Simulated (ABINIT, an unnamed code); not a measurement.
# Au (Gold): phonons and their coupling to the electrons, part 3 of 6

Wanted: the coupling constant λ of Au (Gold) at ambient pressure.

ABINIT 10.8.3; DFT PBE, scalar-relativistic, plane waves, PseudoDojo norm-conserving pseudopotentials.

So far. Step 3 (Relaxation): The volume changes by +6.3 % in this run and stands +6.3 % from the first cell. Step 4 (Ground state): The cell stands at -1.6 GPa: the relaxation ran with a smoothed and higher cutoff, and the difference is a stress of the finite basis. The relaxed cell has a = 4.154 Å (conventional setting).

The database entry behind the starting cell differs from later determinations by our own check (0.1 to 0.3 % short, probably kX units), so it need not match the best structure at ambient conditions.

## (7) Interpolated phonon bands

anaddb transforms the dynamical matrices to force constants and back along the path; points of the mesh come back as solved, but for the sum rule and, in polar crystals, the LO-TO term at Γ; the rest is interpolation.

anaddb.abi

```
ddb_filepath "all_DDB"
output_file "anaddb.abo"
outdata_prefix "anaddb"
ifcflag 1
ngqpt 4 4 4
nqshft 1
q1shft 0.0 0.0 0.0
asr 1
chneut 0
dipdip 0
dipquad 0
quadquad 0
enunit 0
eivec 0
nph1l 62
qph1l 
    0.0 0.0 0.0 1.0
    0.05 0.0 0.05 1.0
    0.1 0.0 0.1 1.0
    0.15 0.0 0.15 1.0
    0.2 0.0 0.2 1.0
    0.25 0.0 0.25 1.0
    0.3 0.0 0.3 1.0
    0.35 0.0 0.35 1.0
    0.4 0.0 0.4 1.0
    0.45 0.0 0.45 1.0
    0.5 0.0 0.5 1.0
    0.5125 0.025 0.5125 1.0
    0.525 0.05 0.525 1.0
    0.5375 0.075 0.5375 1.0
    0.55 0.1 0.55 1.0
    0.5625 0.125 0.5625 1.0
    0.575 0.15 0.575 1.0
    0.5875 0.175 0.5875 1.0
    0.6 0.2 0.6 1.0
    0.6125 0.225 0.6125 1.0
    0.625 0.25 0.625 1.0
    0.375 0.375 0.75 1.0
    0.3375 0.3375 0.675 1.0
    0.3 0.3 0.6 1.0
    0.2625 0.2625 0.525 1.0
    0.225 0.225 0.45 1.0
    0.1875 0.1875 0.375 1.0
    0.15 0.15 0.3 1.0
    0.1125 0.1125 0.225 1.0
    0.075 0.075 0.15 1.0
    0.0375 0.0375 0.075 1.0
    0.0 0.0 0.0 1.0
    0.05 0.05 0.05 1.0
    0.1 0.1 0.1 1.0
    0.15 0.15 0.15 1.0
    0.2 0.2 0.2 1.0
    0.25 0.25 0.25 1.0
    0.3 0.3 0.3 1.0
    0.35 0.35 0.35 1.0
    0.4 0.4 0.4 1.0
    0.45 0.45 0.45 1.0
    0.5 0.5 0.5 1.0
    0.5 0.475 0.525 1.0
    0.5 0.45 0.55 1.0
    0.5 0.425 0.575 1.0
    0.5 0.4 0.6 1.0
    0.5 0.375 0.625 1.0
    0.5 0.35 0.65 1.0
    0.5 0.325 0.675 1.0
    0.5 0.3 0.7 1.0
    0.5 0.275 0.725 1.0
    0.5 0.25 0.75 1.0
    0.5 0.225 0.725 1.0
    0.5 0.2 0.7 1.0
    0.5 0.175 0.675 1.0
    0.5 0.15 0.65 1.0
    0.5 0.125 0.625 1.0
    0.5 0.1 0.6 1.0
    0.5 0.075 0.575 1.0
    0.5 0.05 0.55 1.0
    0.5 0.025 0.525 1.0
    0.5 0.0 0.5 1.0
```

mrgddb.in

```
all_DDB
merged
8
dfpt_gammao_DDB
dfpt_qo_DS1_DDB
dfpt_qo_DS2_DDB
dfpt_qo_DS3_DDB
dfpt_qo_DS4_DDB
dfpt_qo_DS5_DDB
dfpt_qo_DS6_DDB
dfpt_qo_DS7_DDB
```

Run with:

```
$ mrgddb < mrgddb.in > mrgddb.log
$ OMP_NUM_THREADS=1 anaddb anaddb.abi > anaddb.log
```

Numbers of over 12 decimals in the logs are rounded to 6 here.

anaddb.abo, the main output file:

```text
[banners, grids, parts of the stress and lines that vanish by symmetry left out]
-outvars_anaddb: echo values of input variables ----------------------

 Flags :
[...]
Phonon wavevector (reduced coordinates) :  0.00000  0.00000  0.00000
 Phonon energies in Hartree :
[...]
Phonon frequencies in cm-1    :
-  0.000000E+00  0.000000E+00  0.000000E+00
[...]
Phonon wavevector (reduced coordinates) :  0.05000  0.00000  0.05000
 Phonon energies in Hartree :
[...]
Phonon frequencies in cm-1    :
-  9.090261E+00  9.090261E+00  2.256602E+01
[...]
Phonon wavevector (reduced coordinates) :  0.10000  0.00000  0.10000
 Phonon energies in Hartree :
[...]
Phonon frequencies in cm-1    :
-  1.867496E+01  1.867496E+01  4.449466E+01
[...]
Phonon wavevector (reduced coordinates) :  0.15000  0.00000  0.15000
 Phonon energies in Hartree :
[...]
Phonon frequencies in cm-1    :
-  2.884184E+01  2.884184E+01  6.509201E+01
[...]
Phonon wavevector (reduced coordinates) :  0.20000  0.00000  0.20000
 Phonon energies in Hartree :
[...]
Phonon frequencies in cm-1    :
-  3.922363E+01  3.922363E+01  8.364319E+01
  Phonon wavevector (reduced coordinates) :  0.25000  0.00000  0.25000
 Phonon energies in Hartree :
[...]
Phonon frequencies in cm-1    :
-  4.923603E+01  4.923603E+01  9.954134E+01
  Phonon wavevector (reduced coordinates) :  0.30000  0.00000  0.30000
 Phonon energies in Hartree :
[...]
Phonon frequencies in cm-1    :
-  5.831845E+01  5.831845E+01  1.124207E+02
  Phonon wavevector (reduced coordinates) :  0.35000  0.00000  0.35000
 Phonon energies in Hartree :
[...]
Phonon frequencies in cm-1    :
-  6.601502E+01  6.601502E+01  1.221959E+02
  Phonon wavevector (reduced coordinates) :  0.40000  0.00000  0.40000
 Phonon energies in Hartree :
[...]
Phonon frequencies in cm-1    :
-  7.192867E+01  7.192867E+01  1.289827E+02
  Phonon wavevector (reduced coordinates) :  0.45000  0.00000  0.45000
 Phonon energies in Hartree :
[...]
Phonon frequencies in cm-1    :
-  7.568224E+01  7.568224E+01  1.329622E+02
  Phonon wavevector (reduced coordinates) :  0.50000  0.00000  0.50000
 Phonon energies in Hartree :
[...]
Phonon frequencies in cm-1    :
-  7.697313E+01  7.697313E+01  1.342724E+02
  Phonon wavevector (reduced coordinates) :  0.51250  0.02500  0.51250
 Phonon energies in Hartree :
[...]
Phonon frequencies in cm-1    :
-  7.687631E+01  7.718579E+01  1.340909E+02
  Phonon wavevector (reduced coordinates) :  0.52500  0.05000  0.52500
 Phonon energies in Hartree :
[...]
Phonon frequencies in cm-1    :
-  7.658744E+01  7.782279E+01  1.335479E+02
  Phonon wavevector (reduced coordinates) :  0.53750  0.07500  0.53750
 Phonon energies in Hartree :
[...]
Phonon frequencies in cm-1    :
-  7.611122E+01  7.888050E+01  1.326472E+02
[...]
Phonon wavevector (reduced coordinates) :  0.50000  0.17500  0.67500
 Phonon energies in Hartree :
[...]
Phonon frequencies in cm-1    :
-  7.455634E+01  9.195380E+01  1.183273E+02
  Phonon wavevector (reduced coordinates) :  0.50000  0.15000  0.65000
 Phonon energies in Hartree :
[...]
Phonon frequencies in cm-1    :
-  7.494532E+01  8.814382E+01  1.222214E+02
  Phonon wavevector (reduced coordinates) :  0.50000  0.12500  0.62500
 Phonon energies in Hartree :
[...]
Phonon frequencies in cm-1    :
-  7.539444E+01  8.480157E+01  1.256979E+02
  Phonon wavevector (reduced coordinates) :  0.50000  0.10000  0.60000
 Phonon energies in Hartree :
[...]
Phonon frequencies in cm-1    :
-  7.586210E+01  8.200539E+01  1.286727E+02
  Phonon wavevector (reduced coordinates) :  0.50000  0.07500  0.57500
 Phonon energies in Hartree :
[...]
Phonon frequencies in cm-1    :
-  7.629960E+01  7.980669E+01  1.310719E+02
  Phonon wavevector (reduced coordinates) :  0.50000  0.05000  0.55000
 Phonon energies in Hartree :
[...]
Phonon frequencies in cm-1    :
-  7.665717E+01  7.823148E+01  1.328334E+02
  Phonon wavevector (reduced coordinates) :  0.50000  0.02500  0.52500
 Phonon energies in Hartree :
[...]
Phonon frequencies in cm-1    :
-  7.689152E+01  7.728735E+01  1.339101E+02
  Phonon wavevector (reduced coordinates) :  0.50000  0.00000  0.50000
 Phonon energies in Hartree :
[...]
Phonon frequencies in cm-1    :
-  7.697313E+01  7.697313E+01  1.342724E+02
-
```

Read from the output:

| Property | Result |
| --- | --- |
| lowest frequency on the path | 0 cm⁻¹ |

Anaddb. Phonon branches along the path, in cm⁻¹:

```tsv
point	branch 1	branch 2	branch 3
Γ	0	0	0
X	77	77	134
U	68	96	117
jump to K	68	96	117
Γ	0	0	0
L	54	54	138
W	74	105	105
X	77	77	134
```

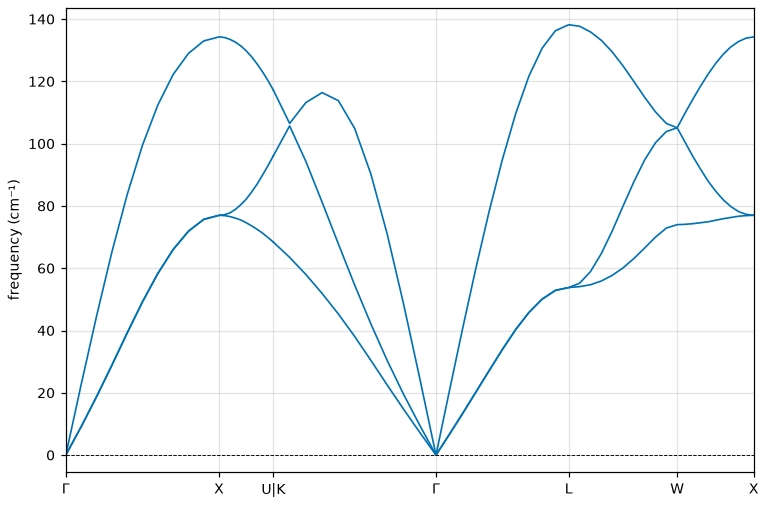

Phonon branches along the path.

All branches are real along the path.

## (8) Sums over the zone

Sums over the zone need many more wavevectors than were solved, so the interpolation is sampled on a dense mesh.

anaddb.abi

```
ddb_filepath "all_DDB"
output_file "anaddb.abo"
outdata_prefix "anaddb"
ifcflag 1
ngqpt 4 4 4
nqshft 1
q1shft 0.0 0.0 0.0
asr 1
chneut 0
dipdip 0
dipquad 0
quadquad 0
prtdos 2
ng2qpt 19 19 19
dosdeltae 4.5563e-06
ntemper 11
temperinc 100.0
tempermin 0.0
```

Run with:

```
$ OMP_NUM_THREADS=1 anaddb anaddb.abi > anaddb.log
```

anaddb.abo, the main output file:

```text
[banners, grids, parts of the stress and lines that vanish by symmetry left out]
-outvars_anaddb: echo values of input variables ----------------------

 Flags :
     ifcflag         1
 Miscellaneous information :
         asr         1
      chneut         0
 Interatomic Force Constants Inputs :
      dipdip         0
     dipquad         0
    quadquad         0
      ifcana         0
      ifcout         0
 Description of grid 1 :
        brav         1
       ngqpt         4         4         4
      nqshft         1
      q1shft
                     0.00000000E+00  0.00000000E+00  0.00000000E+00
 Phonon DOS information :
   dosdeltae  4.55630000E-06
    dossmear  4.55633525E-06
 Description of grid 2 (Fourier interp. or BZ sampling):
      ng2qpt        19        19        19
      ngrids         4
      q2shft         0.00000000E+00  0.00000000E+00  0.00000000E+00

================================================================================

 read the DDB information and perform some checks

  ==== Info on the Cryst% object ====
 Real(R)+Recip(G) space primitive vectors, cartesian coordinates (Bohr,Bohr^-1):
 R(1)=  0.0000000  3.9251492  3.9251492  G(1)= -0.1273837  0.1273837  0.1273837
 R(2)=  3.9251492  0.0000000  3.9251492  G(2)=  0.1273837 -0.1273837  0.1273837
 R(3)=  3.9251492  3.9251492  0.0000000  G(3)=  0.1273837  0.1273837 -0.1273837
 Unit cell volume ucvol=  1.2094795E+02 bohr^3
 Angles (23,13,12)=  6.00000000E+01  6.00000000E+01  6.00000000E+01 degrees
 Time-reversal symmetry is present
 Reduced atomic positions [iatom, xred, symbol]:
    1)    0.0000000  0.0000000  0.0000000  Au

 DDB file with 8 blocks has been read.

================================================================================

 Calculation of the interatomic forces

       Homogeneous q point set in the B.Z.
 Grid q points  :       64
  1)   0.00000000E+00  0.00000000E+00  0.00000000E+00
  2)   2.50000000E-01  0.00000000E+00  0.00000000E+00
  3)   5.00000000E-01  0.00000000E+00  0.00000000E+00
  4)  -2.50000000E-01  0.00000000E+00  0.00000000E+00
  5)   0.00000000E+00  2.50000000E-01  0.00000000E+00
  6)   2.50000000E-01  2.50000000E-01  0.00000000E+00
  7)   5.00000000E-01  2.50000000E-01  0.00000000E+00
  8)  -2.50000000E-01  2.50000000E-01  0.00000000E+00
  9)   0.00000000E+00  5.00000000E-01  0.00000000E+00
 10)   2.50000000E-01  5.00000000E-01  0.00000000E+00
 11)   5.00000000E-01  5.00000000E-01  0.00000000E+00
 12)  -2.50000000E-01  5.00000000E-01  0.00000000E+00
 13)   0.00000000E+00 -2.50000000E-01  0.00000000E+00
 14)   2.50000000E-01 -2.50000000E-01  0.00000000E+00
[...]
58)   2.50000000E-01  5.00000000E-01 -2.50000000E-01
 59)   5.00000000E-01  5.00000000E-01 -2.50000000E-01
 60)  -2.50000000E-01  5.00000000E-01 -2.50000000E-01
 61)   0.00000000E+00 -2.50000000E-01 -2.50000000E-01
 62)   2.50000000E-01 -2.50000000E-01 -2.50000000E-01
 63)   5.00000000E-01 -2.50000000E-01 -2.50000000E-01
 64)  -2.50000000E-01 -2.50000000E-01 -2.50000000E-01

 The interatomic forces have been obtained

================================================================================

 Calculation of phonon density of states

 Average speed of sound partial sums:     0.7405038326E-03 (at units)
-                                   =           1.6200 [km/s]

 Debye frequency from partial sums:     0.5836396666E-03 (Ha)
-                                 =     0.3840164530E+01 (THz)
-Debye temperature from partial sums:     0.1842988302E+03 (K)

 Average speed of sound:     0.6158291233E-03 (at units)
-                      =           1.3472 [km/s]

 Debye frequency from DOS:     0.4853753464E-03 (Ha)
-                        =     0.3193616362E+01 (THz)
-Debye temperature from DOS:     0.1532694121E+03 (K)

-
```

This step gave:

- share of modes beyond 3i cm⁻¹ on the dense interpolated mesh: 0
- zero-point energy per atom: 14.87 meV
- heat capacity at 300 K: 24.60 J/(mol atoms K)
- vibrational entropy at 300 K: 51.07 J/(mol atoms K)

Tetrahedra. Table of phonon density of states by wavenumber; read off at these points:

```tsv
wavenumber (cm⁻¹)	phonon density of states (1/cm⁻¹/cell)
0.0	0
10.0	0.00102
20.0	0.00399
30.0	0.00916
40.0	0.0164
50.0	0.0316
54.0	0.0545
60.0	0.0495
70.0	0.0446
80.0	0.0235
90.0	0.0196
100.0	0.0131
110.0	0.0152
120.0	0.0509
123.0	0.0548
130.0	0.0189
140.0	0
```

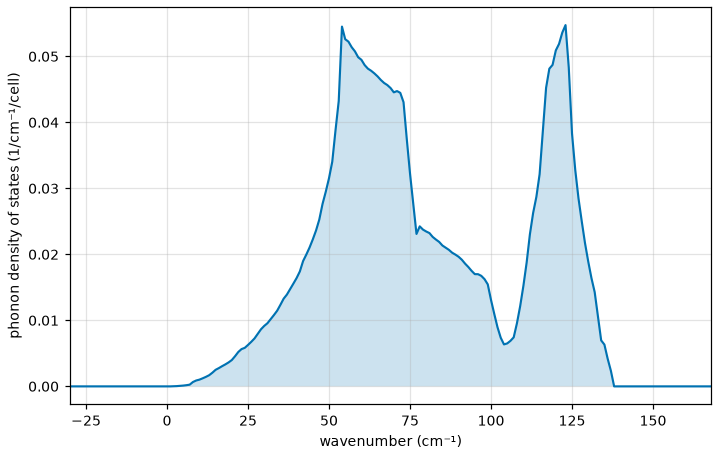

Phonon density of states against wavenumber.

Harmonic thermodynamic functions per atom, summed over the density of states scaled to three modes an atom; melting is ignored. Thermodynamic functions:

```tsv
T (K)	F_vib (meV/atom)	S (J/mol-atom/K)	C_V (J/mol-atom/K)
0	14.87	0	0
50	12.76	11.39	16.3
100	3.1	24.99	22.12
200	-32.03	41.17	24.18
300	-80.17	51.07	24.6
400	-136.9	58.17	24.75
500	-200.2	63.7	24.82
600	-268.7	68.23	24.86
700	-341.4	72.07	24.88
800	-417.9	75.39	24.89
900	-497.6	78.32	24.91
1000	-580.1	80.95	24.91
```

At 300 K the heat capacity has reached 99 % of the Dulong-Petit value.

## (9) Levels on a dense mesh

The coupling is a sum over pairs of states at the Fermi level and needs a much denser mesh than the density does.

nscf.abi

```
# bands on a dense mesh
iscf -2
getden_filepath "gso_DEN"
tolwfr 1.0d-16
nbdbuf 2
prtwf 1

# basis, mesh and filling
ecut 32.0
ngkpt 32 32 32
nshiftk 1
shiftk 0.0 0.0 0.0
istwfk *1
occopt 7
tsmear 0.01
nband 16
nstep 100
diemac 1000000.0
prtebands 0
prtgsr 0

# cell and atoms
acell 5.550999284 5.550999284 5.550999284
rprim 
    0.0 0.7071067812 0.7071067812
    0.7071067812 0.0 0.7071067812
    0.7071067812 0.7071067812 0.0
ntypat 1
znucl 79
natom 1
typat 1
xred 
    0.0 0.0 0.0
pp_dirpath "./pseudo"
pseudos "Au.upf"
```

Run with:

```
$ OMP_NUM_THREADS=1 mpirun -n 16 abinit nscf.abi > nscf.log
```

nscf.abo, the main output file:

```text
[banners, grids, parts of the stress and lines that vanish by symmetry left out]
- input  file    -> nscf.abi
- output file    -> nscf.abo
- root for input  files -> nscfi
[...]
Symmetries : space group Fm -3 m (#225); Bravais cF (face-center cubic)
[...]
mpw =        1059          nfft =       27000          nkpt =         897
[...]
== DATASET  1 ==================================================================
[...]
cutoff_energies: {ecut:  32.0, pawecutdg:  -1.0, }
[...]
-outvars: echo values of variables after computation
            acell      5.5509992840E+00  5.5509992840E+00  5.5509992840E+00 Bohr
================================================================================
```

[end of part 3 of 6]

[Host names and launcher messages were left out of these logs when they were recorded.]

[Logs are printed without paths, hosts, clocks, repeated set-up lines and the standing remarks that a program may print on its own settings, such as how far it seeks lower states.]

[Hosts, paths, dates, database ids (printed as entryN), source tags and the programs' standing remarks are cut or masked in the printed files.]
